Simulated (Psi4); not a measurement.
**A workflow on CH4S (methanethiol)**

Aim: a structure relaxation (wB97X-D/cc-pVDZ), then the harmonic vibrations, then the energy (MP2/def2-TZVPP) of CH4S (methanethiol). 

The calculation is run with Psi4 1.11.

**The experiment to reproduce.**

From NIST CCCBDB, for the gas: dipole moment 1.52 D.

The results are compared with them further down.

**1. The structure to begin with**

CH4S has 6 atoms, charge 0, and is taken as a singlet. As SMILES, `CS`. Geometry: relaxed at GFN2-xTB. The run starts from this shape.

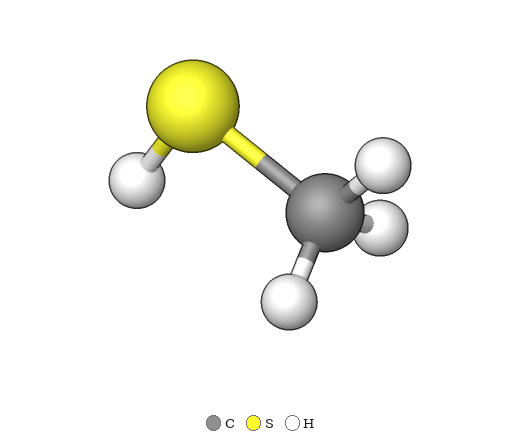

Viewed from a chosen angle; carbon grey, sulfur yellow, hydrogen white.

**2. A geometry optimisation at wB97X-D/cc-pVDZ (density fitting) (run 1)**

ch4s.py

```python
import psi4

psi4.set_memory('1600 MB')
psi4.set_num_threads(1)
psi4.core.set_output_file('psi4.out', False)

molecule = psi4.geometry("""
0 1
C     -0.27892358    -0.55225356    -0.72497453
S      1.07028419     0.08581246     2.37542353
H     -2.22551156     0.09594140    -0.78030571
H     -0.21095013    -2.58646815    -0.97836791
H      0.84357374     0.37165244    -2.17307166
H      0.80150844     2.58533431     2.28127738
units au
symmetry c1
""")

psi4.set_options({
    'basis': 'cc-pVDZ',
    'reference': 'rks',
    'geom_maxiter': 60,
})

e_tot, wfn = psi4.optimize('wb97x-d', return_wfn=True)
print(f'wb97x-d energy: {e_tot:.10f} Eh')
molecule.save_xyz_file('final.xyz', False)
```

On the command line:

```bash
$ python ch4s.py
```

psi4.out:

```text
gradient() will perform analytic gradient computation.

   => Loading Basis Set <=

    Name: CC-PVDZ
    Role: ORBITAL
    Keyword: BASIS

   => WB97X-D: Empirical Dispersion <=

    Chai and Head-Gordon Dispersion Correction

        s6 =       1.000000

         ---------------------------------------------------------
                                   SCF
                              RKS Reference
                        1 Threads,   1525 MiB Core
         ---------------------------------------------------------

  ==> Geometry <==

    Molecular point group: c1
    Full point group: C1

    Geometry (in Bohr), charge = 0, multiplicity = 1:

       Center              X                  Y                   Z               Mass
    ------------   -----------------  -----------------  -----------------  -----------------
         C           -0.905432644734    -0.481147500487    -2.091214674501    12.000000000000
         S            0.443775125266     0.156918519513     1.009183385499    31.972071174400
         H           -2.852020624734     0.167047459513    -2.146545854501     1.007825032230
         H           -0.837459194734    -2.515362090487    -2.344608054501     1.007825032230
         H            0.217064675266     0.442758499513    -3.539311804501     1.007825032230
         H            0.174999375266     2.656440369513     0.915037235499     1.007825032230

  Running in c1 symmetry.

  Rotational constants: A =      3.44019  B =      0.43200  C =      0.41424 [cm^-1]
  Rotational constants: A = 103134.35867  B =  12950.91095  C =  12418.50154 [MHz]
  Nuclear repulsion =   56.414482471294100

  Charge       = 0
  Multiplicity = 1
  Electrons    = 26
  Nalpha       = 13
  Nbeta        = 13

  ==> Algorithm <==

  SCF Algorithm Type is DF.
  DIIS enabled.
  MOM disabled.
  Fractional occupation disabled.
  Guess Type is SAD.
  Energy threshold   = 1.00e-08
  Density threshold  = 1.00e-08
  Integral threshold = 1.00e-12

  ==> Primary Basis <==

  Basis Set: CC-PVDZ
    Blend: CC-PVDZ
    Number of shells: 26
    Number of basis functions: 52
    Number of Cartesian functions: 54
    Spherical Harmonics?: true
    Max angular momentum: 2

  ==> DFT Potential <==

   => LibXC <=

    Version 7.1.2

   => Composite Functional: WB97X-D <=

    wB97X-D Hyb-GGA Exchange-Correlation Functional

    Deriv               =              1
    GGA                 =           TRUE
    Meta                =          FALSE

    Exchange Hybrid     =           TRUE
    MP2 Hybrid          =          FALSE

   => Exchange-Correlation Functionals <=

    1.0000   wB97X-D range-separated functional

   => Exact (HF) Exchange <=

    0.7780            HF,LR [omega = 0.2000]
    0.2220               HF

   => LibXC Density Thresholds  <==

    XC_HYB_GGA_XC_WB97X_D:  1.00E-14

   => Molecular Quadrature <=

    Radial Scheme          =       TREUTLER
    Pruning Scheme         =           NONE
    Nuclear Scheme         =       TREUTLER

    Blocking Scheme        =         OCTREE
    BS radius alpha        =              1
    Pruning alpha          =              1
    Radial Points          =             75
    Spherical Points       =            302
    Total Points           =         129326
    Total Blocks           =           1035
    Max Points             =            256
    Max Functions          =             52
    Weights Tolerance      =       1.00E-15

   => Loading Basis Set <=

    Name: (CC-PVDZ AUX)
    Role: JKFIT
    Keyword: DF_BASIS_SCF

  ==> Integral Setup <==

  DFHelper Memory: AOs need 0.018 GiB; user supplied 0.925 GiB.
  SCF_SUBTYPE=INCORE selected. In-core MEM_DF algorithm will be used.
  Using in-core AOs.

  ==> MemDFJK: Density-Fitted J/K Matrices <==

    J tasked:                   Yes
    K tasked:                   Yes
    wK tasked:                  Yes
    Omega:                2.000E-01
    Memory [MiB]:               947
    Algorithm:                 Core
    Schwarz Cutoff:           1E-12
    Mask sparsity (%):       0.0000
    Fitting Condition:        1E-10

   => Auxiliary Basis Set <=

  Basis Set: (CC-PVDZ AUX)
    Blend: CC-PVDZ-JKFIT
    Number of shells: 96
    Number of basis functions: 274
    Number of Cartesian functions: 311
    Spherical Harmonics?: true
    Max angular momentum: 3

  Cached 100.0% of DFT collocation blocks in 0.192 [GiB].

  Minimum eigenvalue in the overlap matrix is 1.3864509392E-02.
  Reciprocal condition number of the overlap matrix is 2.8869576241E-03.
    Using symmetric orthogonalization.

  ==> Pre-Iterations <==

  SCF Guess: Superposition of Atomic Densities via on-the-fly atomic UHF (no occupation information).

   -------------------------
    Irrep   Nso     Nmo
   -------------------------
     A         52      52
   -------------------------
    Total      52      52
   -------------------------

  ==> Iterations <==

                           Total Energy        Delta E     RMS |[F,P]|

[... 2 lines left out ...]
   @DF-RKS iter   2:  -438.65090661493025   -4.02249e-02   4.97055e-03 ADIIS/DIIS
[... 2 lines left out ...]
   @DF-RKS iter   5:  -438.68623659327392   -4.74151e-05   3.48527e-05 DIIS
[... 2 lines left out ...]
   @DF-RKS iter   8:  -438.68623877928343   -2.01857e-09   1.85589e-07 DIIS
[... 2 lines left out ...]
  Energy and wave function converged.
[... 35 lines left out ...]
    Nuclear Repulsion Energy =             56.4144824712941002
[... 2 lines left out ...]
    DFT Exchange-Correlation Energy =     -23.3735647750659794
[... 2 lines left out ...]
    Total Energy =                       -438.6862387793897256
[... 16 lines left out ...]
 Dipole Z            :          2.9765427           -3.5157824           -0.5392397
[... 127 lines left out ...]
	Measures of convergence in internal coordinates in au.
[... 90 lines left out ...]
    Weights Tolerance      =       1.00E-15
[... 42 lines left out ...]
   @DF-RKS iter   1:  -438.68686933706965   -2.21091e-02   1.86319e-04 ADIIS/DIIS
[... 2 lines left out ...]
   @DF-RKS iter   4:  -438.68693456948927   -5.15060e-07   5.15344e-06 DIIS
[... 2 lines left out ...]
   @DF-RKS iter   7:  -438.68693464696497   -8.47535e-11   4.34183e-08 DIIS
[... 2 lines left out ...]
  Energy and wave function converged.
[... 16 lines left out ...]
    Nuclear Repulsion Energy =             55.9330693653665634
[... 2 lines left out ...]
    DFT Exchange-Correlation Energy =     -23.3555147653406934
[... 2 lines left out ...]
    Total Energy =                       -438.6869346469707125
[... 16 lines left out ...]
 Dipole Z            :          3.0191220           -3.5504493           -0.5313273
[... 95 lines left out ...]
	Measures of convergence in internal coordinates in au.
[... 79 lines left out ...]
    Weights Tolerance      =       1.00E-15
[... 22 lines left out ...]
   @DF-RKS iter   1:  -438.68695222028879    1.01958e-03   2.11557e-05 DIIS
[... 2 lines left out ...]
   @DF-RKS iter   4:  -438.68695312167819   -5.80548e-09   4.76117e-07 DIIS
[... 2 lines left out ...]
   @DF-RKS iter   7:  -438.68695312227254   -4.94538e-12   8.74238e-09 DIIS
[... 13 lines left out ...]
  @DF-RKS Final Energy:  -438.68695312227254
[... 5 lines left out ...]
    Two-Electron Energy =                 243.5148065538510309
[... 2 lines left out ...]
    VV10 Nonlocal Energy =                  0.0000000000000000
[... 16 lines left out ...]
 Dipole Y            :         -0.1437639            0.3753491            0.2315852
[... 94 lines left out ...]
	                                 ==> Convergence Check <==
[... 8 lines left out ...]
	  Convergence Criteria     1.00e-06 *    3.00e-04 *             o    1.20e-03 *             o
[... 94 lines left out ...]
   @DF-RKS iter   0:  -438.68792875883406   -4.38688e+02   7.74140e-05
[... 2 lines left out ...]
   @DF-RKS iter   3:  -438.68695434447238   -7.97523e-08   1.33280e-06 DIIS
[... 2 lines left out ...]
   @DF-RKS iter   6:  -438.68695434937422   -2.56364e-11   2.56853e-08 DIIS
[... 27 lines left out ...]
    Final Occupation by Irrep:
[... 4 lines left out ...]

  @DF-RKS Final Energy:  -438.68695434937672

   => Energetics <=

    Nuclear Repulsion Energy =             56.0404750104384490
    One-Electron Energy =                -714.9195802465856104
    Two-Electron Energy =                 243.5499286596679269
    DFT Exchange-Correlation Energy =     -23.3569383806644773
    Empirical Dispersion Energy =          -0.0008393922329123
    VV10 Nonlocal Energy =                  0.0000000000000000
    Total Energy =                       -438.6869543493767196

Computation Completed

Properties will be evaluated at   0.000000,   0.000000,   0.000000 [a0]

Properties computed using the SCF density matrix

 Multipole Moments:

 ------------------------------------------------------------------------------------
     Multipole            Electronic (a.u.)      Nuclear  (a.u.)        Total (a.u.)
 ------------------------------------------------------------------------------------

 L = 1.  Multiply by 2.5417464519 to convert [e a0] to [Debye]
 Dipole X            :          1.3838769           -1.6441622           -0.2602853
 Dipole Y            :         -0.1402352            0.3721074            0.2318722
 Dipole Z            :          3.0222398           -3.5498365           -0.5275967
 Magnitude           :                                                    0.6323539

 ------------------------------------------------------------------------------------

	total time  =          3 seconds =       0.05 minutes

         ------------------------------------------------------------
                                   SCF GRAD
         ------------------------------------------------------------

  ==> Geometry <==

    Molecular point group: c1
    Full point group: C1

    Geometry (in Bohr), charge = 0, multiplicity = 1:

       Center              X                  Y                   Z               Mass
    ------------   -----------------  -----------------  -----------------  -----------------
         C           -0.907912574722    -0.468681336566    -2.094189437119    12.000000000000
         S            0.445632246915     0.152400066656     1.012466653279    31.972071174400
         H           -2.886122398656     0.149601206875    -2.195932735742     1.007825032230
         H           -0.840390608639    -2.527270352453    -2.353963085048     1.007825032230
         H            0.205260953722     0.427975378609    -3.598446581942     1.007825032230
         H            0.194449372476     2.695488162460     0.964176080846     1.007825032230

  Nuclear repulsion =   56.040475010438449

   => Molecular Quadrature <=

    Radial Scheme          =       TREUTLER
    Pruning Scheme         =           NONE
    Nuclear Scheme         =       TREUTLER

    Blocking Scheme        =         OCTREE
    BS radius alpha        =              1
    Pruning alpha          =              1
    Radial Points          =             75
    Spherical Points       =            302
    Total Points           =         129396
    Total Blocks           =           1026
    Max Points             =            256
    Max Functions          =             52
    Weights Tolerance      =       1.00E-15

  -Total Gradient:
     Atom            X                  Y                   Z
    ------   -----------------  -----------------  -----------------
       1       -0.000024816249     0.000006609074    -0.000050223648
       2        0.000020999345    -0.000200925056     0.000003781883
       3       -0.000006311323    -0.000027175273     0.000021292981
       4       -0.000044502892    -0.000123040388    -0.000122957779
       5        0.000024844544    -0.000024511524     0.000008571687
       6        0.000087929752    -0.000312963898     0.000132561224

	total time  =          1 seconds =       0.02 minutes

    			-----------------------------------------

    			 OPTKING 3.0: for geometry optimizations

    			        with contributions from

    			-----------------------------------------

	                            ===> Fragment 1 <==

	 Z (Atomic Numbers)          Masses                          Geom
	       6.000000            12.000000         -0.90791257 -0.46868134 -2.09418944
	      16.000000            31.972071          0.44563225  0.15240007  1.01246665
	       1.000000             1.007825         -2.88612240  0.14960121 -2.19593274
	       1.000000             1.007825         -0.84039061 -2.52727035 -2.35396309
	       1.000000             1.007825          0.20526095  0.42797538 -3.59844658
	       1.000000             1.007825          0.19444937  2.69548816  0.96417608

	 - Coordinate -           - BOHR/RAD -       - ANG/DEG -
	 R(1,2)           =         3.445161           1.823101
	 R(1,3)           =         2.075076           1.098083
	 R(1,4)           =         2.076013           1.098579
[... 11 lines of this table left out ...]
	 D(5,1,2,6)       =         1.079208          61.834086

	        --- Internal Coordinate Step in ANG or DEG, aJ/ANG or AJ/DEG ---
	-------------------------------------------------------------------------------
	           Coordinate      Previous         Force          Change          New
	           ----------      --------        ------          ------        ------
	               R(1,2)       1.82310       -0.00010       -0.00003       1.82307
	               R(1,3)       1.09808       -0.00009       -0.00002       1.09807
	               R(1,4)       1.09858       -0.00051       -0.00009       1.09849
[... 11 lines of this table left out ...]
	           D(5,1,2,6)      61.83409       -0.00000       -0.02481      61.80927
	-------------------------------------------------------------------------------

	                                 ==> Convergence Check <==

	Measures of convergence in internal coordinates in au.

	Criteria marked as inactive (o), active & met (*), and active & unmet ( ).

	----------------------------------------------------------------------------------------------
	   Step    Total Energy     Delta E     Max Force     RMS Force      Max Disp      RMS Disp
	----------------------------------------------------------------------------------------------
	  Convergence Criteria     1.00e-06 *    3.00e-04 *             o    1.20e-03 *             o
	----------------------------------------------------------------------------------------------
	     4    -438.68695435   -1.23e-06      6.35e-05 *    2.60e-05 o    4.33e-04 *    1.80e-04 o  ~
	----------------------------------------------------------------------------------------------

Next Geometry in Ang
	Fragment 1 (Ang)

	    C  -0.4804290082  -0.2481010146  -1.1081210513
	    S   0.2357130395   0.0805894046   0.5358621947
	    H  -1.5272200337   0.0791141239  -1.1620244628
	    H  -0.4447113596  -1.3373376368  -1.2458078751
	    H   0.1085580635   0.2265545472  -1.9040757541
	    H   0.1029929208   1.4264691334   0.5100468079

    Final optimized geometry and variables:
    Molecular point group: c1
    Full point group: C1

    Geometry (in Bohr), charge = 0, multiplicity = 1:

    C           -0.907912574722    -0.468681336566    -2.094189437119
    S            0.445632246915     0.152400066656     1.012466653279
    H           -2.886122398656     0.149601206875    -2.195932735742
    H           -0.840390608639    -2.527270352453    -2.353963085048
    H            0.205260953722     0.427975378609    -3.598446581942
    H            0.194449372476     2.695488162460     0.964176080846

[set-up sections that repeat, and orbital energies of the middle runs, are left out above]
```

Standard output:

```text
Some dependencies such as QCElemental have not yet finished migration to pydantic v2. If issues are encountered please downgrade pydantic or upgrade QCElemental as appropriate
	Previous geometry is closer to target in internal coordinates, so using that one.

	Best geometry has RMS(Delta(q)) = 1.47e-04

	Previous geometry is closer to target in internal coordinates, so using that one.

	Best geometry has RMS(Delta(q)) = 8.25e-06

	Previous geometry is closer to target in internal coordinates, so using that one.

	Best geometry has RMS(Delta(q)) = 1.26e-06

Optimizer: Optimization complete!
wb97x-d energy: -438.6869543494 Eh
```

Wall time 20 s (1 thread of Intel Xeon Platinum 8375C at 2.90GHz (Ice Lake), shared host); peak memory 0.51 GiB.

Steps, from the record of the run:

| step | energy from the first frame kept (eV) | largest force (eV/Å) |
| --- | --- | --- |
| 0 | 0.0000 | 0.6170 |
| 1 | -0.0189 | 0.1619 |
| 2 | -0.0194 | 0.0526 |
| 3 | -0.0195 | 0.0181 |

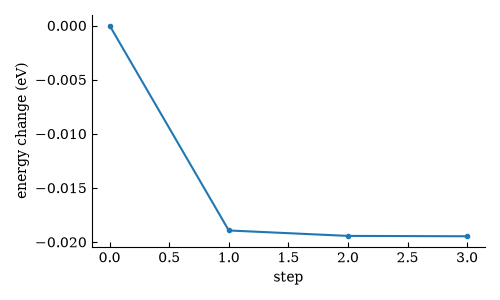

Energy along the run.

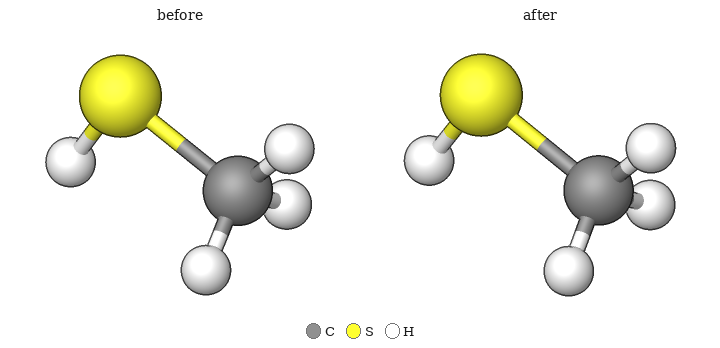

Before and after, at one scale.

After the run. Bond lengths: C1–S2 1.823 Å, C1–H3 1.098 Å, C1–H4 1.099 Å, C1–H5 1.098 Å, S2–H6 1.353 Å. Angles: C1–S2–H6 97.1°, S2–C1–H3 111.4°, S2–C1–H4 106.2°, S2–C1–H5 111.4°, H3–C1–H4 108.7°, H3–C1–H5 110.3°, H4–C1–H5 108.7°.

[end of part 1 of 2]
